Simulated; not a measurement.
**NH₃S (triplet): one geometry, many settings at distance N1–H4 along a hydrogen transfer = 0.942 Å**

What do other methods and options give for NH₃S (triplet) at this geometry, and how long do they take?

Method: the settings change from run to run; program: unnamed code, Gaussian basis.

7 further runs of the same task are left out: 7 that didn't finish.

## 1. The system

The geometry derives from fragments relaxed apart (PBE0/def2-TZVP) and kept rigid, so it is no stationary point. A hydrogen atom is moved between rigid fragments.

5 atoms, charge 0, spin multiplicity 3.

Atoms are counted from 1 here; the program's logs count them from 0.

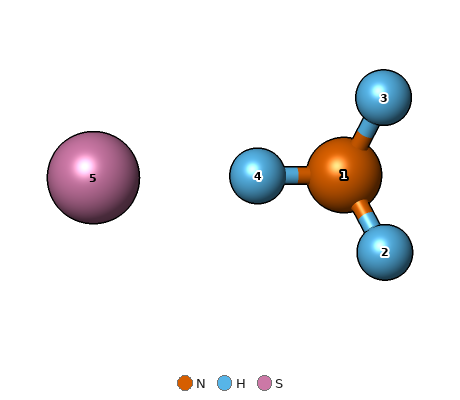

The structure; nitrogen orange, hydrogen blue, sulfur pink; atoms are numbered from 1 in the order of the file.

Geometry (Å):

```xyz
5
H3NS
N    -1.7914   -0.0116   -0.0181
H    -2.0887    0.9562   -0.0181
H    -2.0887   -0.4139    0.8622
H    -0.8494   -0.0116   -0.0181
S     0.9406   -0.0116   -0.0181
```

## 2. CCSD on UHF/STO-3G

Input file in.yaml:

```yaml
crystal:
  periodic: [false, false, false]
  atoms:
    - {symbol: N, position_ang: [-1.791442, -0.011611, -0.018072]}
    - {symbol: H, position_ang: [-2.088722, 0.956222, -0.018071]}
    - {symbol: H, position_ang: [-2.088721, -0.413910, 0.862188]}
    - {symbol: H, position_ang: [-0.849442, -0.011611, -0.018072]}
    - {symbol: S, position_ang: [0.940558, -0.011610, -0.018072]}
basis:
  gaussian: {orbitals: STO-3G}
magnetization: {spin_polarized: true, initial_magnetization: 2}
correlation: {method: ccsd, electrons: all}
scf: {omitted_lower_state_checks: [cluster_reference]}
```

Started as:

```
$ dft run in.yaml --threads 1 --pin off --events-out ev --progress --plain --max-ram 2393MiB
```

Output:

```text
Functional definition: HF
  name "HF"
  cite "Fock, Z. Phys. 61, 126 (1930) doi:10.1007/BF01340294"
  parent pbe
  exchange = exact_x
  correlation = 0
these checks for a lower state are left out or cut short: cluster_reference
196 factors; integrals over basis functions are off by at most 2.2e-5 eV
mean field evaluation 1: about -12204.7524 eV, gradient 8.4e0 eV
mean field evaluation 2: about -12204.8013 eV, gradient 8.4e0 eV
mean field evaluation 4: about -12205.7307 eV, gradient 1.0e0 eV
mean field evaluation 8: about -12205.7560 eV, gradient 1.7e-2 eV
mean field evaluation 16: about -12205.7385 eV, gradient 9.1e-2 eV
mean field evaluation 32: about -12205.7495 eV, gradient 6.2e-4 eV
mean field evaluation 64: about -12205.7556 eV, gradient 4.5e-2 eV
mean field evaluation 96: about -12205.7495 eV, gradient 1.2e-6 eV
mean field -12205.75601602 eV, -448.5532602302 hartree, gradient 3.0e-6 eV, S^2 2.001480; 10 other end points of the search recorded, 0 dependent functions left out
reference -12205.75601602 eV, -448.5532602302 hartree; 14, 12 occupied and 3, 5 virtual orbitals, 196 factors
second order -1.26155448 eV of doubles, -0.00000000 eV of singles
cycle   1  -1.57012770 eV  change   -3.1e-1 eV  update   3.7e-2
cycle   2  -1.71080676 eV  change   -1.4e-1 eV  update   1.4e-2
cycle   3  -1.71673982 eV  change   -5.9e-3 eV  update   3.4e-3
cycle   4  -1.71682004 eV  change   -8.0e-5 eV  update   1.4e-3
cycle   5  -1.71669816 eV  change    1.2e-4 eV  update   5.0e-4
cycle   6  -1.71654103 eV  change    1.6e-4 eV  update   1.7e-4
cycle   7  -1.71656922 eV  change   -2.8e-5 eV  update   3.8e-5
cycle   8  -1.71657261 eV  change   -3.4e-6 eV  update   1.3e-5
Total energy: -12207.47258863 eV, -448.6163431100 hartree
Checks for a lower state left out: cluster_reference
```

Wall time 0.36 s (1 thread of Arm Neoverse V2, shared host).

From the report: ⟨S²⟩ of the determinant 2.001 (pure triplet: 2.00); correlation -1.7166 eV; T1 0.004; largest double amplitude 0.07.

## 3. MRCISD+Q(relaxed)(2,3)/6-31G

Changes to in.yaml since step 2:

```diff
@@ -9,5 +9,5 @@
 basis:
-  gaussian: {orbitals: STO-3G}
-magnetization: {spin_polarized: true, initial_magnetization: 2}
-correlation: {method: ccsd, electrons: all}
-scf: {omitted_lower_state_checks: [cluster_reference]}
+  gaussian: {orbitals: 6-31G, fitting: {mean_field: def2-universal-jkfit}}
+magnetization: {spin_polarized: false, initial_magnetization: 2}
+correlation: {method: fic_mrcisd_q_relaxed, electrons: valence, active_space: {window: {electrons: 2, orbitals: 3}}}
+accuracy: high
```

Launched as before.

Output, cut to the lines that bear on the results:

```text
Functional definition: HF
  name "HF"
  cite "Fock, Z. Phys. 61, 126 (1930) doi:10.1007/BF01340294"
  parent pbe
[...]
259 factors; integrals over basis functions are off by at most 2.4e-2 eV
[...]
mean field -12342.94183534 eV, -453.5947461023 hartree, gradient 1.9e-8 eV, S^2 2.000000; 13 other end points of the search recorded, 0 dependent functions left out
reference -12342.94183534 eV, -453.5947461023 hartree; 14, 12 occupied and 14, 16 virtual orbitals, 259 factors
state -12342.94183534 eV, -453.5947461023 hartree
contracted CI cycle   1: correlation 0.00000000 eV, 0.0000000000 hartree, residual 1.75e1 eV
contracted CI cycle   2: correlation -3.87501555 eV, -0.1424041949 hartree, residual 2.85e0 eV
contracted CI cycle   3: correlation -4.01275965 eV, -0.1474661971 hartree, residual 6.40e-1 eV
contracted CI cycle   4: correlation -4.02068873 eV, -0.1477575855 hartree, residual 1.77e-1 eV
[...]
contracted CI cycle   8: correlation -4.02204388 eV, -0.1478073864 hartree, residual 3.96e-3 eV
contracted CI cycle   9: correlation -4.02204426 eV, -0.1478074002 hartree, residual 1.17e-3 eV
contracted CI cycle  10: correlation -4.02204429 eV, -0.1478074015 hartree, residual 4.85e-4 eV
contracted CI cycle  11: correlation -4.02204430 eV, -0.1478074017 hartree, residual 1.61e-4 eV
contracted CI cycle  12: correlation -4.02204430 eV, -0.1478074018 hartree, residual 7.71e-5 eV
contracted CI cycle  13: correlation -4.02204430 eV, -0.1478074018 hartree, residual 2.77e-5 eV
contracted CI cycle  14: correlation -4.02204430 eV, -0.1478074018 hartree, residual 8.29e-6 eV
contracted CI cycle  15: correlation -4.02204430 eV, -0.1478074018 hartree, residual 2.34e-6 eV
contracted CI cycle  16: correlation -4.02204430 eV, -0.1478074018 hartree, residual 6.14e-7 eV
state -12342.94183534 eV, -453.5947461023 hartree; corrected -12347.21655659 eV, -453.7518392107 hartree
WARN: 1 active orbitals are nearly empty or full. The corrections depend on them more than the energy does, and are more stable in an active space without them
Total energy: -12347.21655659 eV, -453.7518392107 hartree
```

Run time: 1.1 s. Hardware: 1 thread of Arm Neoverse V2, shared host.

From the report: 9 determinants; active occupations 1.00, 1.00, 0.00. The report marks this result as in doubt.

## 4. BCCD on UHF/cc-pVDZ

Input file in.yaml:

```yaml
crystal:
  periodic: [false, false, false]
  atoms:
    - {symbol: N, position_ang: [-1.791442, -0.011611, -0.018072]}
    - {symbol: H, position_ang: [-2.088722, 0.956222, -0.018071]}
    - {symbol: H, position_ang: [-2.088721, -0.413910, 0.862188]}
    - {symbol: H, position_ang: [-0.849442, -0.011611, -0.018072]}
    - {symbol: S, position_ang: [0.940558, -0.011610, -0.018072]}
basis:
  gaussian: {orbitals: cc-pVDZ, point_charges: [{charge: -0.50, position_ang: [4.073, -0.635, 0.488]}]}
magnetization: {spin_polarized: true, initial_magnetization: 2}
correlation: {method: bccd, electrons: outside_noble_gas, diis_vectors: 4}
output: {forces: true}
```

The command is unchanged.

Output, cut to the lines that bear on the results:

```text
Functional definition: HF
  name "HF"
  cite "Fock, Z. Phys. 61, 126 (1930) doi:10.1007/BF01340294"
  parent pbe
[...]
456 factors; integrals over basis functions are off by at most 1.3e-3 eV
[...]
mean field -12344.74762060 eV, -453.6611074866 hartree, gradient 2.0e-7 eV, S^2 2.009151; 11 other end points of the search recorded, 0 dependent functions left out
determinant -12344.74762060 eV, -453.6611074866 hartree, with singles and doubles -12353.20254428 eV, -453.9718202010 hartree
determinant -12344.70790193 eV, -453.6596478525 hartree, with singles and doubles -12353.15550094 eV, -453.9700913899 hartree
determinant -12344.26462164 eV, -453.6433576022 hartree, with singles and doubles -12352.72672416 eV, -453.9543341341 hartree
determinant -12344.74762060 eV, -453.6611074866 hartree, with singles and doubles -12353.20249071 eV, -453.9718182321 hartree
[...]
reference -12344.74762060 eV, -453.6611074866 hartree; 8, 6 occupied and 33, 35 virtual orbitals, 456 factors
second order -7.53914795 eV of doubles, -0.00000000 eV of singles
cycle   1  -8.44773354 eV  change    7.1e-3 eV  update   2.3e-3
[...]
cycle  14  -8.44748498 eV  change  -1.5e-10 eV  update   1.4e-8
[...]
Total energy: -12353.19510558 eV, -453.9715468338 hartree
Atom 0 at    -1.791442    -0.011611    -0.018072 Å, force    -5.326118    -0.281887    -0.568585 eV/Å
Atom 1 at    -2.088722     0.956222    -0.018071 Å, force    -0.118237     0.420175     0.106399 eV/Å
Atom 2 at    -2.088721    -0.413910     0.862188 Å, force    -0.078571    -0.085017     0.422318 eV/Å
Atom 3 at    -0.849442    -0.011611    -0.018072 Å, force     3.429797    -0.058515     0.007770 eV/Å
Atom 4 at     0.940558    -0.011610    -0.018072 Å, force     2.169823    -0.028410     0.046723 eV/Å
Dipole moment:     0.153254     0.149556     0.267971 e Å
```

Wall time 15 s (1 thread of Arm Neoverse V2, shared host).

From the report: ⟨S²⟩ of the determinant 2.009 (pure triplet: 2.00); correlation -8.4475 eV; largest double amplitude 0.04.

## 5. CISD/cc-pVDZ

Input file in.yaml:

```yaml
crystal:
  periodic: [false, false, false]
  atoms:
    - {symbol: N, position_ang: [-1.791442, -0.011611, -0.018072]}
    - {symbol: H, position_ang: [-2.088722, 0.956222, -0.018071]}
    - {symbol: H, position_ang: [-2.088721, -0.413910, 0.862188]}
    - {symbol: H, position_ang: [-0.849442, -0.011611, -0.018072]}
    - {symbol: S, position_ang: [0.940558, -0.011610, -0.018072]}
basis:
  gaussian: {orbitals: cc-pVDZ, fitting: {mean_field: def2-universal-jkfit}}
magnetization: {spin_polarized: false, initial_magnetization: 2}
hamiltonian: {pseudopotentials: {relativity: none}}
correlation: {active_space: {ras: {orbitals: [12, 2, 33], electrons: 26, max_holes: 2, max_particles: 2}, fixed_orbitals: true}}
```

Same command.

Output:

```text
Functional definition: HF
  name "HF"
  cite "Fock, Z. Phys. 61, 126 (1930) doi:10.1007/BF01340294"
  parent pbe
  exchange = exact_x
  correlation = 0
259 factors; integrals over basis functions are off by at most 1.9e-1 eV
mean field evaluation 1: about -12342.6527 eV, gradient 2.6e1 eV
mean field evaluation 2: about -12344.0025 eV, gradient 1.3e1 eV
mean field evaluation 4: about -12344.5285 eV, gradient 5.2e-1 eV
mean field evaluation 8: about -12344.4270 eV, gradient 3.3e0 eV
mean field evaluation 16: about -12344.3781 eV, gradient 1.7e0 eV
mean field evaluation 32: about -12344.2584 eV, gradient 9.7e-1 eV
mean field evaluation 64: about -12343.4434 eV, gradient 1.4e1 eV
mean field -12344.53089437 eV, -453.6531429447 hartree, gradient 2.9e-6 eV, S^2 2.000000; 12 other end points of the search recorded, 0 dependent functions left out
reference -12344.53089437 eV, -453.6531429447 hartree; 14, 12 occupied and 33, 35 virtual orbitals, 259 factors
state -12352.62561060 eV, -453.9506182791 hartree
Total energy: -12352.62561060 eV, -453.9506182791 hartree
```

Wall time 30 s (1 thread of Arm Neoverse V2, shared host); peak memory 0.34 GiB.

From the report: 667,591 determinants.

## 6. All runs side by side

 † marks a result that the program doubts.

```
                                      level         correlated  functions  energy (eV)    time
                         CCSD on UHF/STO-3G                all         17  -12207.4726  0.36 s
             MRCISD+Q(relaxed)(2,3)/6-31G †            valence         28  -12347.2166   1.1 s
BCCD on UHF/cc-pVDZ (beside a point charge)  outside noble gas         47  -12353.1951    15 s
                               CISD/cc-pVDZ                all         47  -12352.6256    30 s
```

## 7. What came out

| quantity | value |
| --- | --- |
| runs | 4 |
| quickest | CCSD on UHF/STO-3G, 0.36 s |
| slowest | CISD/cc-pVDZ, 30 s |

**Reading.** Total energies in different bases, with other cores or another treatment of relativity can't be set against each other. CISD/cc-pVDZ took 82 times as long as CCSD on UHF/STO-3G; the jobs differ in more than the method.
